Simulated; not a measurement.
# Bands of HfB₂ along high-symmetry lines, by element

HfB₂, hexagonal, space group P6/mmm (No. 191), with a = 3.140 Å and c = 3.480 Å. An LDA calculation by the program (a plane-wave cutoff of 420 eV and 12 × 12 × 10 k-points). The size of the dots shows how much of each state lies on each element, as shares of the weight projected on atoms.

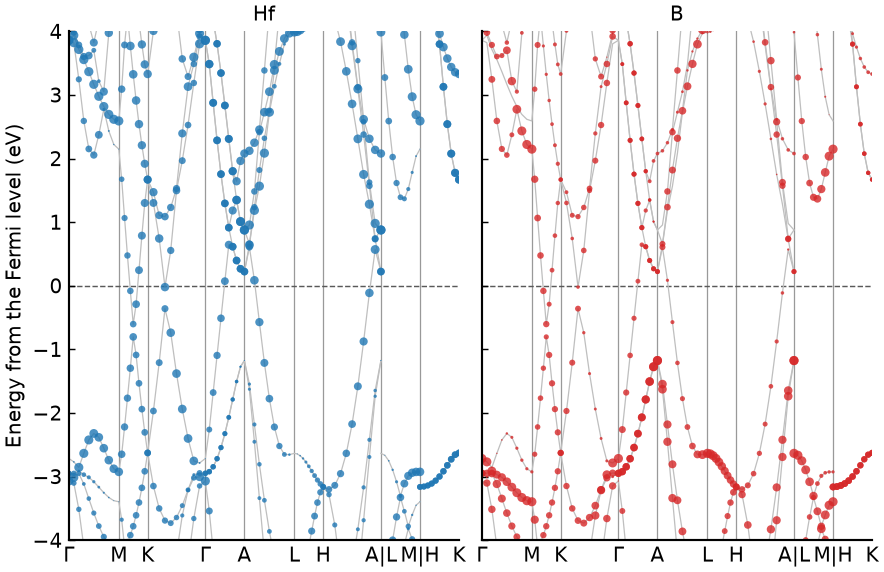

Within 0.3 eV of the Fermi level the states on these lines have 73 % of their weight on Hf and 27 % on B. The run leaves out spin–orbit coupling, which for Hf splits and shifts bands noticeably.

Run time: 4.3 s on 4 threads of AMD EPYC 7B13 (Zen 3), shared host (SCF, bands and DOS, LDA, HfB2, 3 atoms, k-mesh 12×12×10, cutoff 420 eV, dense mesh 24×24×18).
